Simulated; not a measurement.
**Geometry relaxation, with input and output: Si2H8S (part 1 of 2)**

System: Si2H8S.
Method: RKS PBE-D4/def2-SVP.

Figures and captions count atoms from 1; the log counts them from 0 in places.

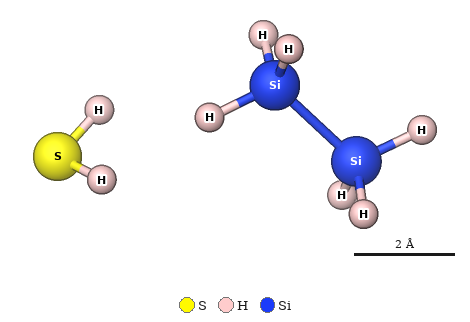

The structure as given in the input (ball-and-stick view, seen at a tilt). Bond lengths as drawn: H–S 1.33 Å, H–Si 1.46 to 1.47 Å and Si–Si 2.30 Å.

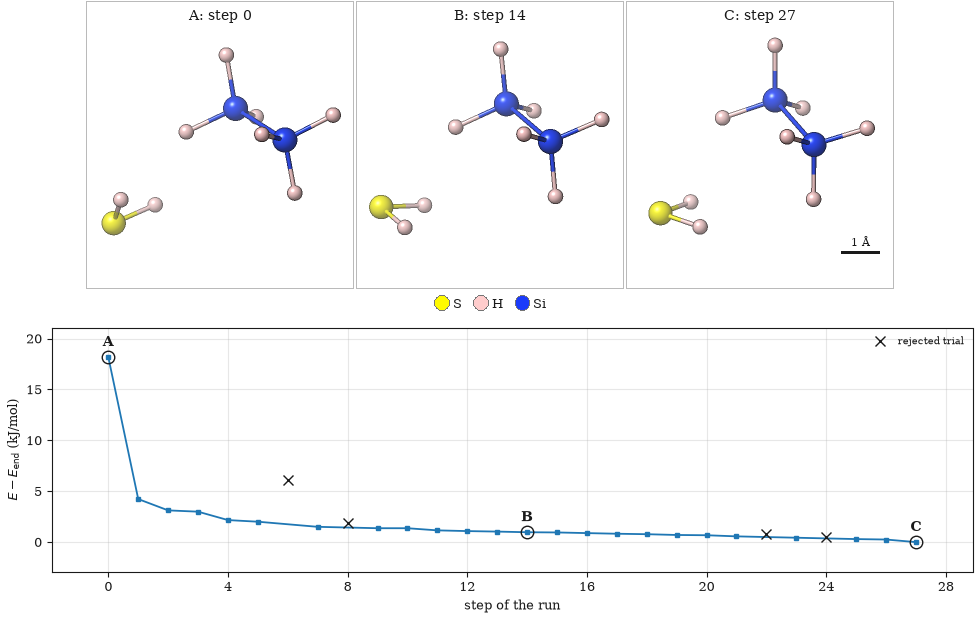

Frames of the relaxation (ball-and-stick view, seen at a tilt) above the curves, on which the letters mark them (the first geometry is step 0 here and step 1 in the log).

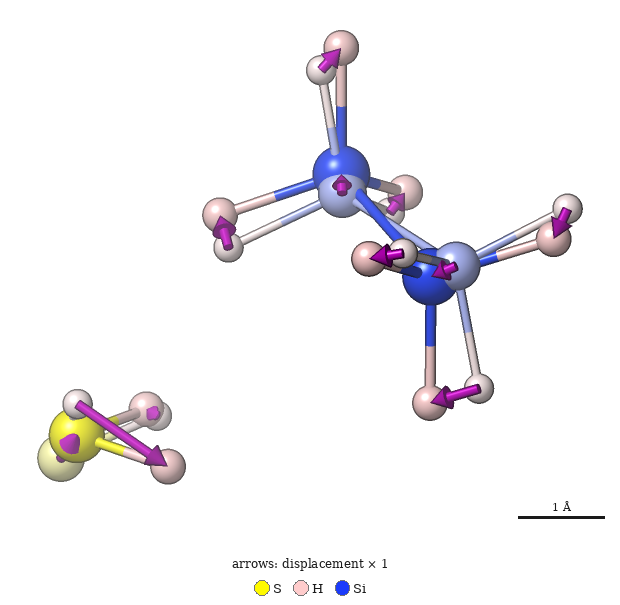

Start (faint) and end (solid) with the displacements as pink arrows, at true length (ball-and-stick view, seen at a tilt). The two geometries are laid on each other by the best rigid fit. The energy falls by 18.2 kJ/mol in 27 geometry steps. Largest force component: 1.3 eV/Å at the start, 0.025 eV/Å at the end. The line search rejected the trial steps at points 6, 8, 22, 24 (counted from 0) and went back. H2 moves most after the best rigid fit: 1.31 Å. Largest moves by element: H 1.31 Å, S 0.72 Å, Si 0.33 Å. Distances before and after: Si4–Si5 2.305 → 2.353 Å, Si4–H8 1.465 → 1.506 Å, Si4–H6 1.466 → 1.505 Å, S1–H2 1.328 → 1.362 Å. Among the angles that change: H9–Si5–H10 105.6° → 109.6°, H10–Si5–H11 105.2° → 108.7°, Si4–Si5–H9 113.6° → 110.2°. (Atoms are counted from 1 in the order of the input.)

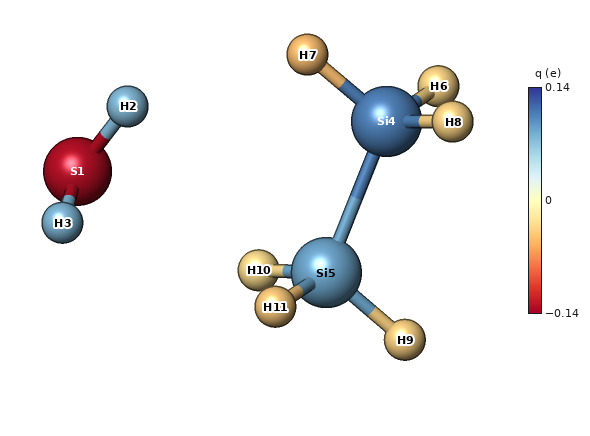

Mulliken charges, as the colour of each atom (ball-and-stick view, seen at a tilt; atoms are numbered from 1 in the order of the input; Mulliken charges depend strongly on the basis). By element: S −0.13, H −0.05 to +0.08 and Si +0.09 to +0.10 e.

These pictures come from the run below.

Input
```yaml
crystal:
  periodic: [false, false, false]
  atoms:
    - {symbol: S, position_ang: [0.198400, 0.123000, -4.005200]}
    - {symbol: H, position_ang: [0.647800, -0.671900, -3.041200]}
    - {symbol: H, position_ang: [-0.586700, 0.786600, -3.165100]}
    - {symbol: Si, position_ang: [0.838300, 0.264500, 1.983800]}
    - {symbol: Si, position_ang: [-0.901500, -0.320600, 0.590100]}
    - {symbol: H, position_ang: [1.779400, -0.841000, 2.184900]}
    - {symbol: H, position_ang: [1.617700, 1.385600, 1.451500]}
    - {symbol: H, position_ang: [0.368200, 0.668100, 3.311300]}
    - {symbol: H, position_ang: [-1.732100, -1.406100, 1.114500]}
    - {symbol: H, position_ang: [-0.424500, -0.784700, -0.722000]}
    - {symbol: H, position_ang: [-1.805000, 0.796500, 0.297400]}
basis:
  gaussian: {orbitals: def2-SVP}
hamiltonian: {xc: pbe, dispersion: d4}
relax: {f_tol: 0.03, max_steps: 250}
```

Launched with:
```bash
dft run in.yaml --threads 4 --pin off --events-out ev --progress --plain --max-ram 9574MiB
```

The program's output
```
Functional definition: PBE
  name "PBE"
  cite "Perdew, Burke & Ernzerhof, Phys. Rev. Lett. 77, 3865 (1996) doi:10.1103/PhysRevLett.77.3865"
  parent pbe
  parameter kappa = 0.804
  parameter beta = 0.06672455060314922
  exchange = pbe_x(kappa = kappa, mu = beta*pi^2/3)
  correlation = pbe_c(beta = beta)
1061 factors; their error is unknown
mean field evaluation 1: about -26696.9538 eV, gradient 1.9e1 eV
mean field evaluation 2: about -26697.9070 eV, gradient 1.3e1 eV
mean field evaluation 4: about -26698.4096 eV, gradient 6.3e-1 eV
mean field evaluation 8: about -26698.3274 eV, gradient 2.2e-2 eV
mean field -26698.32737185 eV, -981.1454341391 hartree, gradient 5.8e-6 eV, S^2 0.000000; 0 other end points of the search recorded, 0 dependent functions left out
the calculation of the forces begins
reference -26698.32741131 eV, -981.1454355894 hartree; 26, 26 occupied and 68, 68 virtual orbitals, 1061 factors
relax step   1: F+E_penalty+E_count = -26698.49718375 eV  Δ(F+E_penalty+E_count) = +0.000e0 eV  max|allowed force component| = 1.253e0 eV/Å  Δτ_max = 0.0000 Å  (22 SCF iters, accepted)
these checks for a lower state are left out or cut short: starts, cluster_reference, orbital_swaps, neighbouring_geometries, increment
1061 factors; their error is unknown
mean field evaluation 16: about -26698.5553 eV, gradient 5.8e-2 eV
mean field -26698.46921442 eV, -981.1506467576 hartree, gradient 1.1e-5 eV, S^2 0.000000; 0 other end points of the search recorded, 0 dependent functions left out
[... from here on the field's lines of each further geometry are left out, up to the last ...]
relax step   2: F+E_penalty+E_count = -26698.64175576 eV  Δ(F+E_penalty+E_count) = -1.446e-1 eV  max|allowed force component| = 3.872e-1 eV/Å  Δτ_max = 0.0883 Å  (26 SCF iters, accepted)
relax step   3: F+E_penalty+E_count = -26698.65327353 eV  Δ(F+E_penalty+E_count) = -1.152e-2 eV  max|allowed force component| = 5.862e-2 eV/Å  Δτ_max = 0.0599 Å  (26 SCF iters, accepted)
relax step   4: F+E_penalty+E_count = -26698.65458979 eV  Δ(F+E_penalty+E_count) = -1.316e-3 eV  max|allowed force component| = 2.936e-1 eV/Å  Δτ_max = 0.0755 Å  (25 SCF iters, accepted)
relax step   5: F+E_penalty+E_count = -26698.66315328 eV  Δ(F+E_penalty+E_count) = -8.563e-3 eV  max|allowed force component| = 4.181e-2 eV/Å  Δτ_max = 0.2000 Å  (25 SCF iters, accepted)
relax step   6: F+E_penalty+E_count = -26698.66481242 eV  Δ(F+E_penalty+E_count) = -1.659e-3 eV  max|allowed force component| = 2.420e-1 eV/Å  Δτ_max = 0.0671 Å  (25 SCF iters, accepted)
relax step   7: F+E_penalty+E_count = -26698.62194808 eV  Δ(F+E_penalty+E_count) = +4.286e-2 eV  max|allowed force component| = 1.133e0 eV/Å  Δτ_max = 0.1951 Å  (31 SCF iters, rejected (line search))
relax step   8: F+E_penalty+E_count = -26698.67001892 eV  Δ(F+E_penalty+E_count) = -5.206e-3 eV  max|allowed force component| = 6.112e-2 eV/Å  Δτ_max = 0.0975 Å  (24 SCF iters, accepted)
relax step   9: F+E_penalty+E_count = -26698.66595239 eV  Δ(F+E_penalty+E_count) = +4.067e-3 eV  max|allowed force component| = 4.475e-1 eV/Å  Δτ_max = 0.0983 Å  (25 SCF iters, rejected (line search))
relax step  10: F+E_penalty+E_count = -26698.67144121 eV  Δ(F+E_penalty+E_count) = -1.422e-3 eV  max|allowed force component| = 3.191e-2 eV/Å  Δτ_max = 0.0492 Å  (25 SCF iters, accepted)
relax step  11: F+E_penalty+E_count = -26698.67144617 eV  Δ(F+E_penalty+E_count) = -4.962e-6 eV  max|allowed force component| = 7.505e-2 eV/Å  Δτ_max = 0.0489 Å  (25 SCF iters, accepted)
relax step  12: F+E_penalty+E_count = -26698.67363019 eV  Δ(F+E_penalty+E_count) = -2.184e-3 eV  max|allowed force component| = 5.148e-3 eV/Å  Δτ_max = 0.0603 Å  (26 SCF iters, accepted)
relax step  13: F+E_penalty+E_count = -26698.67436108 eV  Δ(F+E_penalty+E_count) = -7.309e-4 eV  max|allowed force component| = 7.531e-2 eV/Å  Δτ_max = 0.0825 Å  (25 SCF iters, accepted)
relax step  14: F+E_penalty+E_count = -26698.67486908 eV  Δ(F+E_penalty+E_count) = -5.080e-4 eV  max|allowed force component| = 6.289e-2 eV/Å  Δτ_max = 0.0319 Å  (25 SCF iters, accepted)
relax step  15: F+E_penalty+E_count = -26698.67553494 eV  Δ(F+E_penalty+E_count) = -6.659e-4 eV  max|allowed force component| = 7.828e-2 eV/Å  Δτ_max = 0.0803 Å  (24 SCF iters, accepted)
relax step  16: F+E_penalty+E_count = -26698.67574945 eV  Δ(F+E_penalty+E_count) = -2.145e-4 eV  max|allowed force component| = 1.093e-1 eV/Å  Δτ_max = 0.0499 Å  (25 SCF iters, accepted)
relax step  17: F+E_penalty+E_count = -26698.67641433 eV  Δ(F+E_penalty+E_count) = -6.649e-4 eV  max|allowed force component| = 7.298e-2 eV/Å  Δτ_max = 0.0187 Å  (25 SCF iters, accepted)
relax step  18: F+E_penalty+E_count = -26698.67706210 eV  Δ(F+E_penalty+E_count) = -6.478e-4 eV  max|allowed force component| = 2.959e-3 eV/Å  Δτ_max = 0.0473 Å  (24 SCF iters, accepted)
relax step  19: F+E_penalty+E_count = -26698.67752880 eV  Δ(F+E_penalty+E_count) = -4.667e-4 eV  max|allowed force component| = 1.460e-1 eV/Å  Δτ_max = 0.1464 Å  (25 SCF iters, accepted)
relax step  20: F+E_penalty+E_count = -26698.67832706 eV  Δ(F+E_penalty+E_count) = -7.983e-4 eV  max|allowed force component| = 5.509e-2 eV/Å  Δτ_max = 0.0138 Å  (27 SCF iters, accepted)
relax step  21: F+E_penalty+E_count = -26698.67858964 eV  Δ(F+E_penalty+E_count) = -2.626e-4 eV  max|allowed force component| = 3.091e-2 eV/Å  Δτ_max = 0.0195 Å  (26 SCF iters, accepted)
relax step  22: F+E_penalty+E_count = -26698.67973360 eV  Δ(F+E_penalty+E_count) = -1.144e-3 eV  max|allowed force component| = 7.162e-2 eV/Å  Δτ_max = 0.1236 Å  (25 SCF iters, accepted)
relax step  23: F+E_penalty+E_count = -26698.67770089 eV  Δ(F+E_penalty+E_count) = +2.033e-3 eV  max|allowed force component| = 3.226e-1 eV/Å  Δτ_max = 0.1967 Å  (24 SCF iters, rejected (line search))
relax step  24: F+E_penalty+E_count = -26698.68111472 eV  Δ(F+E_penalty+E_count) = -1.381e-3 eV  max|allowed force component| = 6.829e-2 eV/Å  Δτ_max = 0.0967 Å  (26 SCF iters, accepted)
relax step  25: F+E_penalty+E_count = -26698.68052848 eV  Δ(F+E_penalty+E_count) = +5.862e-4 eV  max|allowed force component| = 9.050e-2 eV/Å  Δτ_max = 0.0981 Å  (26 SCF iters, rejected (line search))
relax step  26: F+E_penalty+E_count = -26698.68249896 eV  Δ(F+E_penalty+E_count) = -1.384e-3 eV  max|allowed force component| = 1.371e-2 eV/Å  Δτ_max = 0.0479 Å  (26 SCF iters, accepted)
relax step  27: F+E_penalty+E_count = -26698.68295735 eV  Δ(F+E_penalty+E_count) = -4.584e-4 eV  max|allowed force component| = 4.800e-2 eV/Å  Δτ_max = 0.0491 Å  (26 SCF iters, accepted)
the calculation of the forces begins
reference -26698.50387678 eV, -981.1519205758 hartree; 26, 26 occupied and 68, 68 virtual orbitals, 1061 factors
relax step  28: F+E_penalty+E_count = -26698.68559339 eV  Δ(F+E_penalty+E_count) = -2.636e-3 eV  max|allowed force component| = 2.497e-2 eV/Å  Δτ_max = 0.0716 Å  (26 SCF iters, accepted)
1061 factors; their error is unknown
mean field -26698.50383760 eV, -981.1519191358 hartree, gradient 7.2e-6 eV, S^2 0.000000; 1 other end points of the search recorded, 0 dependent functions left out
the calculation of the forces begins
reference -26698.50387678 eV, -981.1519205758 hartree; 26, 26 occupied and 68, 68 virtual orbitals, 1061 factors
Total energy: -26698.68563258 eV, -981.1585999782 hartree
Atom 0 at     0.489730    -0.242445    -3.448651 Å, force     0.003860     0.017486     0.021289 eV/Å
Atom 1 at     1.252472     0.295913    -2.457300 Å, force    -0.011453    -0.002314    -0.005891 eV/Å
Atom 2 at    -0.531844     0.614666    -3.174497 Å, force     0.013060    -0.009667    -0.000679 eV/Å
Atom 3 at     0.864108     0.184417     1.656255 Å, force    -0.000825     0.010120    -0.024972 eV/Å
Atom 4 at    -1.174150    -0.362136     0.615719 Å, force    -0.005846    -0.012043     0.015141 eV/Å
Atom 5 at     1.730458    -1.038071     1.800974 Å, force    -0.001232    -0.004562    -0.001847 eV/Å
Atom 6 at     1.607191     1.196690     0.821983 Å, force     0.003241    -0.002423     0.000352 eV/Å
Atom 7 at     0.627711     0.773674     3.021422 Å, force    -0.001096     0.000813    -0.004532 eV/Å
Atom 8 at    -1.920471    -1.380403     1.435804 Å, force    -0.003409    -0.000805    -0.002287 eV/Å
Atom 9 at    -0.916360    -0.914144    -0.760616 Å, force     0.003211    -0.004400     0.002181 eV/Å
Atom 10 at    -2.028846     0.871839     0.488908 Å, force     0.000490     0.007795     0.001245 eV/Å
Dipole moment:    -0.030899     0.171205     0.119984 e Å
```

Trajectory as extended XYZ (Å, eV, eV/Å), 28 frames, from step=1 to step=28
```
11
Properties=species:S:1:pos:R:3:forces:R:3 step=1 energy=-26698.49718
S     0.1984    0.1230   -4.0052    0.2333   0.0847  -1.2531
H     0.6478   -0.6719   -3.0412    0.2814  -0.5055   0.6725
H    -0.5867    0.7866   -3.1651   -0.5154   0.4220   0.5989
Si    0.8383    0.2645    1.9838   -0.0060  -0.0037   0.0054
Si   -0.9015   -0.3206    0.5901    0.0348  -0.0149  -0.1524
H     1.7794   -0.8410    2.1849    0.4021  -0.6593   0.0241
H     1.6177    1.3856    1.4515    0.3149   0.5904  -0.3943
H     0.3682    0.6681    3.3113   -0.3726   0.1924   0.6615
H    -1.7321   -1.4061    1.1145   -0.3585  -0.5798   0.4343
H    -0.4245   -0.7847   -0.7220    0.3741  -0.2044  -0.5680
H    -1.8050    0.7965    0.2974   -0.3883   0.6780  -0.0287
11
Properties=species:S:1:pos:R:3:forces:R:3 step=2 energy=-26698.64176
S     0.1585    0.0911   -3.9671    0.0760  -0.0401  -0.3872
H     0.6928   -0.6472   -2.9694    0.1011  -0.1165   0.1788
H    -0.5917    0.7919   -3.0929   -0.1717   0.1636   0.2114
Si    0.8469    0.2663    1.9729   -0.0870  -0.0406  -0.1078
Si   -0.9112   -0.3241    0.5433    0.0907   0.0296   0.0787
H     1.7643   -0.9035    2.1400    0.1258  -0.1017   0.0447
H     1.6018    1.4102    1.3741    0.1203   0.1264  -0.0282
H     0.3091    0.6695    3.3086   -0.0366   0.0534   0.1560
H    -1.7169   -1.4264    1.1548   -0.1122  -0.1160   0.0225
H    -0.3613   -0.7913   -0.7709    0.0007  -0.0468  -0.1139
H    -1.7922    0.8636    0.3066   -0.1071   0.0886  -0.0551
11
Properties=species:S:1:pos:R:3:forces:R:3 step=3 energy=-26698.65327
S     0.1337    0.0673   -3.9635    0.0368  -0.0586   0.0231
H     0.7420   -0.6166   -2.9537   -0.0084   0.0366  -0.0440
H    -0.5851    0.7980   -3.0711   -0.0217   0.0297   0.0248
Si    0.8567    0.2668    1.9636   -0.0403  -0.0145  -0.0127
Si   -0.9276   -0.3279    0.5417    0.0412   0.0074   0.0051
H     1.7885   -0.9024    2.1451   -0.0124   0.0074  -0.0005
H     1.6330    1.4166    1.3770   -0.0141  -0.0121  -0.0026
H     0.3224    0.6773    3.3099    0.0119   0.0030  -0.0008
H    -1.7512   -1.4355    1.1438    0.0156   0.0149   0.0057
H    -0.3918   -0.8033   -0.7840   -0.0212  -0.0037  -0.0009
H    -1.8206    0.8597    0.2913    0.0126  -0.0100   0.0028
11
Properties=species:S:1:pos:R:3:forces:R:3 step=4 energy=-26698.65459
S     0.0811    0.0174   -3.9526    0.0807  -0.0651   0.2936
H     0.7984   -0.5682   -2.9408   -0.1126   0.1155  -0.2102
H    -0.5743    0.8088   -3.0543    0.0406  -0.0420  -0.0803
Si    0.8529    0.2627    1.9605   -0.0004  -0.0006  -0.0111
Si   -0.9267   -0.3266    0.5334   -0.0037  -0.0110   0.0053
H     1.7829   -0.9097    2.1421   -0.0216   0.0270  -0.0024
H     1.6298    1.4109    1.3684   -0.0118  -0.0257   0.0153
H     0.3242    0.6775    3.3096    0.0110  -0.0066  -0.0326
H    -1.7500   -1.4309    1.1446    0.0139   0.0273  -0.0113
H    -0.4011   -0.8067   -0.7960   -0.0165   0.0070   0.0263
H    -1.8172    0.8648    0.2851    0.0205  -0.0258   0.0073
11
Properties=species:S:1:pos:R:3:forces:R:3 step=5 energy=-26698.66315
S     0.0154   -0.0575   -3.9249   -0.0002  -0.0130   0.0418
H     0.9521   -0.4766   -3.0302   -0.0008   0.0200  -0.0197
H    -0.5332    0.7786   -3.0015    0.0094   0.0002  -0.0156
Si    0.8473    0.2568    1.9459   -0.0057   0.0014   0.0012
Si   -0.9528   -0.3223    0.5466    0.0107   0.0027  -0.0252
H     1.7682   -0.9199    2.1283    0.0021  -0.0012   0.0004
H     1.6292    1.3936    1.3428    0.0035  -0.0014  -0.0023
H     0.3352    0.6855    3.2951    0.0044   0.0008  -0.0011
H    -1.7613   -1.4311    1.1636   -0.0073  -0.0028   0.0013
H    -0.4546   -0.7797   -0.8002   -0.0120  -0.0040   0.0137
H    -1.8455    0.8724    0.3345   -0.0039  -0.0028   0.0055
11
Properties=species:S:1:pos:R:3:forces:R:3 step=6 energy=-26698.66481
S    -0.0014   -0.0929   -3.9052   -0.0894  -0.0964  -0.2420
H     0.9908   -0.4244   -3.0471    0.1380  -0.0165   0.1310
H    -0.5026    0.8194   -3.0397   -0.0425   0.1159   0.1246
Si    0.8465    0.2544    1.9405   -0.0104  -0.0054   0.0001
Si   -0.9649   -0.3330    0.5592    0.0027  -0.0047  -0.0074
H     1.7660   -0.9229    2.1266    0.0028  -0.0006   0.0010
H     1.6277    1.3838    1.3231    0.0047   0.0011  -0.0042
H     0.3454    0.6959    3.2896    0.0048   0.0029   0.0024
H    -1.7750   -1.4300    1.1950   -0.0073  -0.0012   0.0107
H    -0.4786   -0.8133   -0.7822    0.0003   0.0038  -0.0180
H    -1.8539    0.8630    0.3401   -0.0036   0.0010   0.0018
11
Properties=species:S:1:pos:R:3:forces:R:3 step=7 energy=-26698.62195 accepted=F
S    -0.0948   -0.2141   -3.8260    1.1334   0.2072   0.9655
H     1.1331   -0.3078   -3.1119   -1.1046   0.0086  -0.7313
H    -0.4614    0.8232   -3.0030   -0.0223  -0.2117  -0.2389
Si    0.8404    0.2464    1.9274   -0.0084   0.0019  -0.0124
Si   -0.9820   -0.3294    0.5554    0.0009  -0.0021  -0.0029
H     1.7536   -0.9357    2.1142    0.0046  -0.0017   0.0008
H     1.6271    1.3670    1.2997    0.0092   0.0016   0.0020
H     0.3539    0.6993    3.2785    0.0035   0.0007  -0.0028
H    -1.7841   -1.4268    1.2013   -0.0113  -0.0040  -0.0017
H    -0.5145   -0.7940   -0.7994   -0.0025   0.0033   0.0180
H    -1.8713    0.8719    0.3638   -0.0026  -0.0036   0.0037
```

Cost: the run behind this (11 atoms in its input) needed 18 s of wall time on 4 threads of Arm Neoverse V2. The host was shared with other jobs. The program was a development build.
